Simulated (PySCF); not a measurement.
# CdF radical: EPR parameters

What do calculations give for the EPR parameters of CdF radical (`[F][Cd]`)?

Programs: PySCF 2.14.0, with routines of our own; each step states its level. All values are computed. Atoms count from 0.

**What was measured.**

Aldegunde, Hutson, Hyperfine structure of 2Sigma molecules containing alkaline-earth atoms, arXiv:1711.09467 reports: a(iso) of 19F 266 MHz.

The runs below are set against these values where they give the same quantity.

## 1. The system as given

2 atoms, charge 0, multiplicity 2; geometry from: GFN2-xTB.

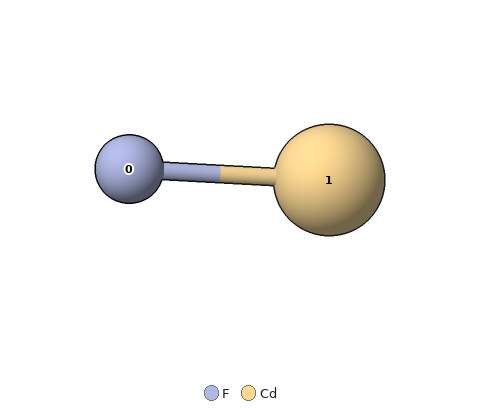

The starting geometry (fluorine light blue, cadmium orange); sticks join atoms by distance alone.

## 2. Optimising the geometry at PBE0-D3(BJ)/def2-SVP

The job: settings as JSON, then the geometry in Å.

```
{"job": {"xc": "PBE0", "basis": "def2-SVP", "d3": "d3bj", "grid": 1, "maxiter": 30, "shake": 0.01, "kind": "geom"}, "charge": 0, "multiplicity": 2}
F      1.082990    -0.029220     0.002270
Cd    -1.065500     0.000410    -0.014390
```

Run with:

```console
$ OMP_NUM_THREADS=1 python heavy_run.py task.json out
```

One launch serves the whole session: the jobs run in the order shown.

What it wrote:

```text
step   0  E = -267.36262400  max force = 0.035360
step   1  E = -267.36866616  max force = 0.012929
step   2  E = -267.36879962  max force = 0.009257
step   3  E = -267.36906869  max force = 0.000912
step   4  E = -267.36907159  max force = 0.000086
optimisation converged
```

Run time: 6.9 s. Hardware: 1 thread of Intel Xeon Platinum 8488C, shared host; peak memory 0.27 GiB.

Step by step:

```
step  energy from step 0 (eV)  largest force component (eV/Å)
   0                   0.0000                          1.8183
   1                  -0.1644                          0.6648
   2                  -0.1680                          0.4760
   3                  -0.1754                          0.0469
   4                  -0.1754                          0.0044
```

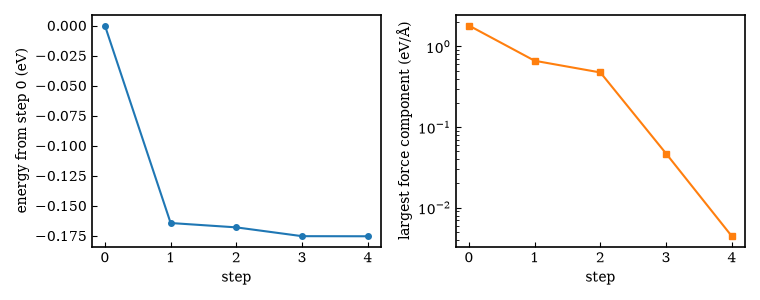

Energy and force, step by step.

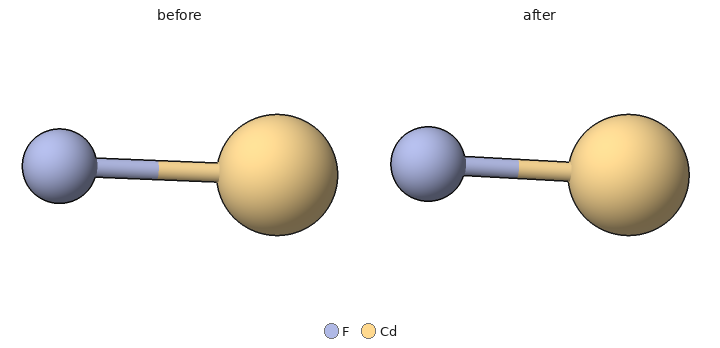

Before and after, at one scale.

The bond:

```
  bond  before (Å)  after (Å)  change (Å)
F0–Cd1       2.149      1.985      -0.164
```

The end geometry stands in the next job.

```
                         at the end point         value
  point group (found at 0.08 Å tolerance)         Cinfv
rotational constants (GHz, main isotopes)  7.879, 7.879
                        dipole moment (D)          3.21
                                     ⟨S²⟩         0.753
```

## 3. EPR parameters: PBE0/pcH-1 Cd:dyall-v2z, spin–orbit

The job: settings as JSON, then the geometry in Å.

```
{"job": {"kind": "hepr", "xc": "PBE0", "basis": {"default": "pcH-1", "Cd": "dyall-v2z"}, "rel": "so"}, "charge": 0, "multiplicity": 2}
F      1.001110    -0.010882    -0.001894
Cd    -0.983607    -0.017989    -0.010227
```

Method: PBE0/pcH-1 Cd:dyall-v2z EPR parameters from three collinear SCF solutions, X2C with spin-orbit coupling, screened-nuclear two-electron part, Gaussian nuclei, gas phase.

What it wrote:

```text
spin-free SCF
coarse grid: 13512 points
cycle   1  E = -5693.3781547656  dE = -1.317e-01  |g| = 5.760e-01  |ddm| = 1.098e+00
cycle   2  E = -5691.3845014657  dE =  1.994e+00  |g| = 2.324e+00  |ddm| = 1.669e+00
cycle   3  E = -5693.4952995671  dE = -2.111e+00  |g| = 1.231e-01  |ddm| = 1.347e+00
cycle   4  E = -5693.4963755270  dE = -1.076e-03  |g| = 1.093e-01  |ddm| = 1.225e-01
cycle   5  E = -5693.4985159946  dE = -2.140e-03  |g| = 2.492e-02  |ddm| = 3.725e-02
cycle   6  E = -5693.4987718242  dE = -2.558e-04  |g| = 5.560e-03  |ddm| = 1.672e-02
cycle   7  E = -5693.4987850778  dE = -1.325e-05  |g| = 1.851e-03  |ddm| = 5.504e-03
cycle   8  E = -5693.4987866125  dE = -1.535e-06  |g| = 3.606e-04  |ddm| = 1.981e-03
final grid: 26008 points
cycle   9  E = -5693.4985952306  dE = -1.597e-06  |g| = 1.343e-03  |ddm| = 7.147e-04
cycle  10  E = -5693.4985952167  dE =  1.391e-08  |g| = 5.172e-04  |ddm| = 6.269e-04
cycle  11  E = -5693.4985951529  dE =  6.376e-08  |g| = 6.851e-04  |ddm| = 6.347e-04
cycle  12  E = -5693.4985952957  dE = -1.427e-07  |g| = 9.138e-05  |ddm| = 4.488e-04
cycle  13  E = -5693.4985952977  dE = -2.080e-09  |g| = 2.403e-05  |ddm| = 4.592e-05
converged SCF energy = -5693.4985952977
two-component SCF, magnetisation along principal axis 1
cycle   1  E = -5692.9974274393  dE = -5.693e+03  |FDS-SDF| = 8.111e+01
cycle   2  E = -5694.1327489727  dE = -1.135e+00  |FDS-SDF| = 2.831e-01
cycle   3  E = -5694.1331197276  dE = -3.708e-04  |FDS-SDF| = 9.149e-03
cycle   4  E = -5694.1331221456  dE = -2.418e-06  |FDS-SDF| = 5.727e-03
cycle   5  E = -5694.1331234617  dE = -1.316e-06  |FDS-SDF| = 1.636e-03
cycle   6  E = -5694.1331236819  dE = -2.201e-07  |FDS-SDF| = 5.337e-04
cycle   7  E = -5694.1331237226  dE = -4.075e-08  |FDS-SDF| = 2.204e-04
cycle   8  E = -5694.1331237311  dE = -8.422e-09  |FDS-SDF| = 2.618e-05
converged, E = -5694.1331237311
two-component SCF, magnetisation along principal axis 2
cycle   1  E = -5692.9974274393  dE = -5.693e+03  |FDS-SDF| = 8.111e+01
cycle   2  E = -5694.1327494354  dE = -1.135e+00  |FDS-SDF| = 2.831e-01
cycle   3  E = -5694.1331205083  dE = -3.711e-04  |FDS-SDF| = 9.151e-03
cycle   4  E = -5694.1331230042  dE = -2.496e-06  |FDS-SDF| = 5.729e-03
cycle   5  E = -5694.1331243306  dE = -1.326e-06  |FDS-SDF| = 1.638e-03
cycle   6  E = -5694.1331245556  dE = -2.250e-07  |FDS-SDF| = 5.347e-04
cycle   7  E = -5694.1331245974  dE = -4.183e-08  |FDS-SDF| = 2.228e-04
cycle   8  E = -5694.1331246063  dE = -8.878e-09  |FDS-SDF| = 2.705e-05
converged, E = -5694.1331246063
two-component SCF, magnetisation along principal axis 3
cycle   1  E = -5692.9974274393  dE = -5.693e+03  |FDS-SDF| = 8.111e+01
cycle   2  E = -5694.1327494354  dE = -1.135e+00  |FDS-SDF| = 2.831e-01
cycle   3  E = -5694.1331205083  dE = -3.711e-04  |FDS-SDF| = 9.151e-03
cycle   4  E = -5694.1331230043  dE = -2.496e-06  |FDS-SDF| = 5.729e-03
cycle   5  E = -5694.1331243306  dE = -1.326e-06  |FDS-SDF| = 1.638e-03
cycle   6  E = -5694.1331245556  dE = -2.250e-07  |FDS-SDF| = 5.347e-04
cycle   7  E = -5694.1331245974  dE = -4.182e-08  |FDS-SDF| = 2.228e-04
cycle   8  E = -5694.1331246063  dE = -8.887e-09  |FDS-SDF| = 2.705e-05
converged, E = -5694.1331246063

g tensor 1.98370 1.98370 2.00199   isotropic 1.98980

Hyperfine (MHz)
atom isotope      a_iso        A1        A2        A3
  0    19F      192.59     -99.14     -99.14     776.06
  1  111Cd    -7701.47   -7847.58   -7628.41   -7628.41

Field gradients (au) and densities at the nuclei (bohr^-3)
atom        Vxx        Vyy        Vzz        centre      nuclear mean
  0 F     -0.7042    -0.7042     1.4083        451.642        451.622
  1 Cd     1.3995     1.3995    -2.7990     157230.085     153488.652
without picture change
  1 Cd                          -3.1056                    326681.862
```

Wall time 36 s (1 thread of Intel Xeon Platinum 8488C, shared host); peak memory 0.62 GiB.

From this job:

| quantity | value |
| --- | --- |
| g(iso) | 1.9898 |

Mulliken spin populations:

```
atom  value (e)
  F0       0.13
 Cd1       0.87
```

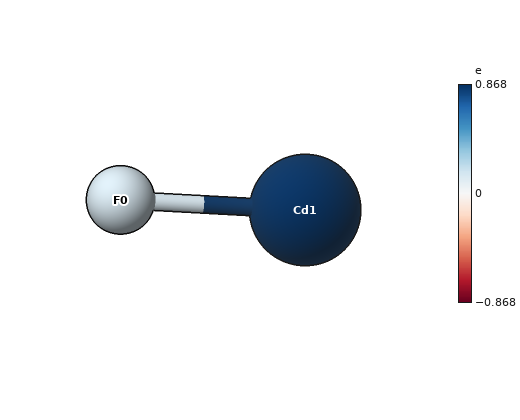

Mulliken spin populations, as colours on the atoms.

Orbitals, density, ELF and potential are computed afterwards from the orbital file.

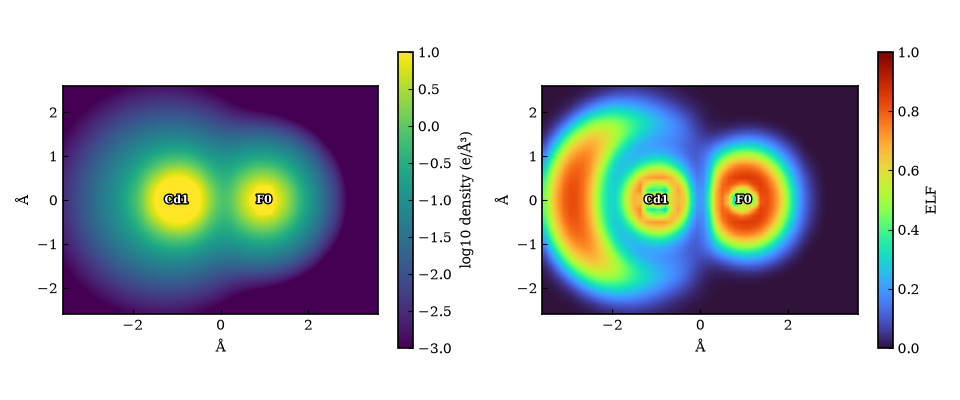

Density (left) and ELF (right) in a plane through or near 2 of the atoms.

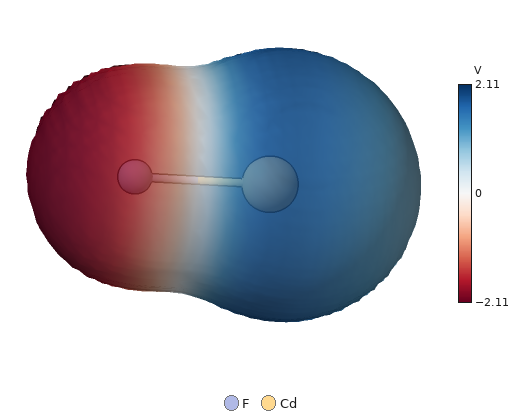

The potential that a unit positive charge feels on the 0.002 e/bohr³ surface, from -2.11 V near F0 to 1.79 V near Cd1.

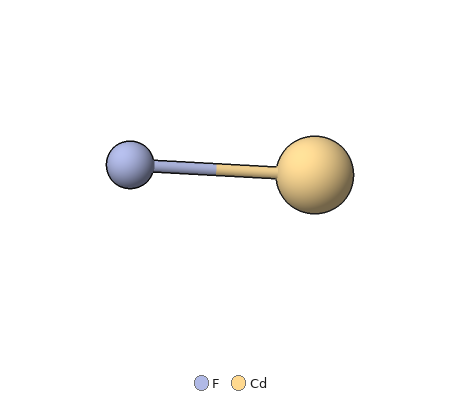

Spin density at ±9 e/Å³ (alpha excess blue, beta excess red).

## 4. EPR parameters: PBE0/pcH-1 Cd:dyall-v2z, spin-free

The job: settings as JSON, then the geometry in Å.

```
{"job": {"kind": "hepr", "xc": "PBE0", "basis": {"default": "pcH-1", "Cd": "dyall-v2z"}, "rel": "sf"}, "charge": 0, "multiplicity": 2}
F      1.001110    -0.010882    -0.001894
Cd    -0.983607    -0.017989    -0.010227
```

With the program's defaults for keys left out, this is: PBE0/pcH-1 Cd:dyall-v2z EPR parameters from three collinear SCF solutions, X2C without spin-orbit coupling, Gaussian nuclei, gas phase.

What it wrote:

```text
spin-free SCF
coarse grid: 13512 points
cycle   1  E = -5693.3781547656  dE = -1.317e-01  |g| = 5.760e-01  |ddm| = 1.098e+00
cycle   2  E = -5691.3845014657  dE =  1.994e+00  |g| = 2.324e+00  |ddm| = 1.669e+00
cycle   3  E = -5693.4952995671  dE = -2.111e+00  |g| = 1.231e-01  |ddm| = 1.347e+00
cycle   4  E = -5693.4963755270  dE = -1.076e-03  |g| = 1.093e-01  |ddm| = 1.225e-01
cycle   5  E = -5693.4985159946  dE = -2.140e-03  |g| = 2.492e-02  |ddm| = 3.725e-02
cycle   6  E = -5693.4987718242  dE = -2.558e-04  |g| = 5.560e-03  |ddm| = 1.672e-02
cycle   7  E = -5693.4987850778  dE = -1.325e-05  |g| = 1.851e-03  |ddm| = 5.504e-03
cycle   8  E = -5693.4987866125  dE = -1.535e-06  |g| = 3.606e-04  |ddm| = 1.981e-03
final grid: 26008 points
cycle   9  E = -5693.4985952306  dE = -1.597e-06  |g| = 1.343e-03  |ddm| = 7.147e-04
cycle  10  E = -5693.4985952167  dE =  1.391e-08  |g| = 5.172e-04  |ddm| = 6.269e-04
cycle  11  E = -5693.4985951529  dE =  6.376e-08  |g| = 6.851e-04  |ddm| = 6.347e-04
cycle  12  E = -5693.4985952957  dE = -1.427e-07  |g| = 9.138e-05  |ddm| = 4.488e-04
cycle  13  E = -5693.4985952977  dE = -2.080e-09  |g| = 2.403e-05  |ddm| = 4.592e-05
converged SCF energy = -5693.4985952977
two-component SCF, magnetisation along principal axis 1
cycle   1  E = -5693.4985952981  dE = -5.693e+03  |FDS-SDF| = 3.398e-05
cycle   2  E = -5693.4985952987  dE = -6.276e-10  |FDS-SDF| = 2.749e-05
converged, E = -5693.4985952987
two-component SCF, magnetisation along principal axis 2
cycle   1  E = -5693.4985952981  dE = -5.693e+03  |FDS-SDF| = 3.398e-05
cycle   2  E = -5693.4985952987  dE = -6.385e-10  |FDS-SDF| = 2.749e-05
converged, E = -5693.4985952987
two-component SCF, magnetisation along principal axis 3
cycle   1  E = -5693.4985952981  dE = -5.693e+03  |FDS-SDF| = 3.398e-05
cycle   2  E = -5693.4985952987  dE = -6.212e-10  |FDS-SDF| = 2.749e-05
converged, E = -5693.4985952987

g tensor 2.00245 2.00247 2.00247   isotropic 2.00246

Hyperfine (MHz)
atom isotope      a_iso        A1        A2        A3
  0    19F      207.23     -71.91     -71.91     765.51
  1  111Cd    -7716.01   -7827.97   -7660.04   -7660.04

Field gradients (au) and densities at the nuclei (bohr^-3)
atom        Vxx        Vyy        Vzz        centre      nuclear mean
  0 F     -0.7033    -0.7033     1.4066        451.642        451.622
  1 Cd     1.3950     1.3950    -2.7901     157166.641     153425.121
without picture change
  1 Cd                          -3.0998                    326690.572
```

It took 16 s on 1 thread of Intel Xeon Platinum 8488C, shared host; peak memory 0.58 GiB.

In short:

```
quantity   value
  g(iso)  2.0025
```

## 5. EPR parameters: PBE0/pcH-1 Cd:dyall-v2z, non-relativistic

The job: settings as JSON, then the geometry in Å.

```
{"job": {"kind": "hepr", "xc": "PBE0", "basis": {"default": "pcH-1", "Cd": "dyall-v2z"}, "rel": "nr"}, "charge": 0, "multiplicity": 2}
F      1.001110    -0.010882    -0.001894
Cd    -0.983607    -0.017989    -0.010227
```

With the program's defaults for keys left out, this is: PBE0/pcH-1 Cd:dyall-v2z EPR parameters from three collinear SCF solutions, non-relativistic, Gaussian nuclei, gas phase.

What it wrote:

```text
non-relativistic SCF
coarse grid: 13512 points
cycle   1  E = -5566.5803840902  dE = -1.350e+02  |g| = 4.425e+00  |ddm| = 1.490e+00
cycle   2  E = -5564.2542845071  dE =  2.326e+00  |g| = 2.969e+00  |ddm| = 1.867e+00
cycle   3  E = -5565.4889217104  dE = -1.235e+00  |g| = 2.244e+00  |ddm| = 2.287e+00
cycle   4  E = -5566.8097224877  dE = -1.321e+00  |g| = 3.461e-01  |ddm| = 9.813e-01
cycle   5  E = -5566.8596042046  dE = -4.988e-02  |g| = 1.770e-01  |ddm| = 4.644e-01
cycle   6  E = -5566.8682711891  dE = -8.667e-03  |g| = 4.842e-02  |ddm| = 9.981e-02
cycle   7  E = -5566.8686280109  dE = -3.568e-04  |g| = 1.162e-02  |ddm| = 2.899e-02
cycle   8  E = -5566.8686801503  dE = -5.214e-05  |g| = 3.364e-03  |ddm| = 7.644e-03
cycle   9  E = -5566.8686850278  dE = -4.878e-06  |g| = 6.196e-04  |ddm| = 3.776e-03
final grid: 26008 points
cycle  10  E = -5566.8685350765  dE = -2.920e-07  |g| = 5.478e-04  |ddm| = 9.697e-04
cycle  11  E = -5566.8685350584  dE =  1.805e-08  |g| = 6.464e-04  |ddm| = 5.769e-04
cycle  12  E = -5566.8685351673  dE = -1.088e-07  |g| = 1.948e-04  |ddm| = 4.461e-04
cycle  13  E = -5566.8685351811  dE = -1.387e-08  |g| = 7.440e-05  |ddm| = 1.372e-04
cycle  14  E = -5566.8685351839  dE = -2.767e-09  |g| = 2.719e-05  |ddm| = 8.921e-05
converged SCF energy = -5566.8685351839
two-component SCF, magnetisation along principal axis 1
cycle   1  E = -5566.8685351839  dE = -5.567e+03  |FDS-SDF| = 3.846e-05
cycle   2  E = -5566.8685351843  dE = -4.075e-10  |FDS-SDF| = 3.937e-05
converged, E = -5566.8685351843
two-component SCF, magnetisation along principal axis 2
cycle   1  E = -5566.8685351839  dE = -5.567e+03  |FDS-SDF| = 3.846e-05
cycle   2  E = -5566.8685351843  dE = -4.011e-10  |FDS-SDF| = 3.937e-05
converged, E = -5566.8685351843
two-component SCF, magnetisation along principal axis 3
cycle   1  E = -5566.8685351839  dE = -5.567e+03  |FDS-SDF| = 3.846e-05
cycle   2  E = -5566.8685351843  dE = -3.929e-10  |FDS-SDF| = 3.938e-05
converged, E = -5566.8685351843

Hyperfine (MHz)
atom isotope      a_iso        A1        A2        A3
  0    19F      186.42     -16.01     -16.01     591.28
  1  111Cd    -5809.33   -5912.34   -5757.83   -5757.83

Field gradients (au) and densities at the nuclei (bohr^-3)
atom        Vxx        Vyy        Vzz        centre      nuclear mean
  0 F     -0.5567    -0.5567     1.1135        445.060        445.033
  1 Cd     1.3956     1.3956    -2.7912      77047.915      76807.685
```

It took 12 s on 1 thread of Intel Xeon Platinum 8488C, shared host; peak memory 0.58 GiB.

## 6. Summary of results

| quantity | value |
| --- | --- |
| point group | Cinfv |
| rotational constants (main isotopes) | 7.88, 7.88 GHz |
| g(iso) (step 3, PBE0/pcH-1 Cd:dyall-v2z, spin–orbit) | 1.9898 |
| a(iso) (step 3, PBE0/pcH-1 Cd:dyall-v2z, spin–orbit) | 111Cd Cd1 -7701.5, 19F F0 192.6 MHz |
| surface potential, least and greatest | -2.11 V and 1.79 V |
| g(iso) (step 4, PBE0/pcH-1 Cd:dyall-v2z, spin-free) | 2.0025 |
| a(iso) (step 4, PBE0/pcH-1 Cd:dyall-v2z, spin-free) | 111Cd Cd1 -7716.0, 19F F0 207.2 MHz |
| a(iso) (step 5, PBE0/pcH-1 Cd:dyall-v2z, non-relativistic) | 111Cd Cd1 -5809.3, 19F F0 186.4 MHz |

Over 4 steps the energy fell by 0.175 eV; of the close pairs, F0–Cd1 changed most, 2.149 to 1.985 Å. Without spin-orbit coupling g stays near the free electron's, so those rows hold no g shift.

Measured a(iso) of 19F: 266 MHz (Ne matrix; Aldegunde, Hutson, Hyperfine structure of 2Sigma molecules containing alkaline-earth atoms, arXiv:1711.09467); step 3, PBE0/pcH-1 Cd:dyall-v2z, spin–orbit gives 193 MHz.

Measured a(iso) of 19F: 266 MHz (Ne matrix; Aldegunde, Hutson, Hyperfine structure of 2Sigma molecules containing alkaline-earth atoms, arXiv:1711.09467); step 4, PBE0/pcH-1 Cd:dyall-v2z, spin-free gives 207 MHz.

Measured a(iso) of 19F: 266 MHz (Ne matrix; Aldegunde, Hutson, Hyperfine structure of 2Sigma molecules containing alkaline-earth atoms, arXiv:1711.09467); step 5, PBE0/pcH-1 Cd:dyall-v2z, non-relativistic gives 186 MHz.
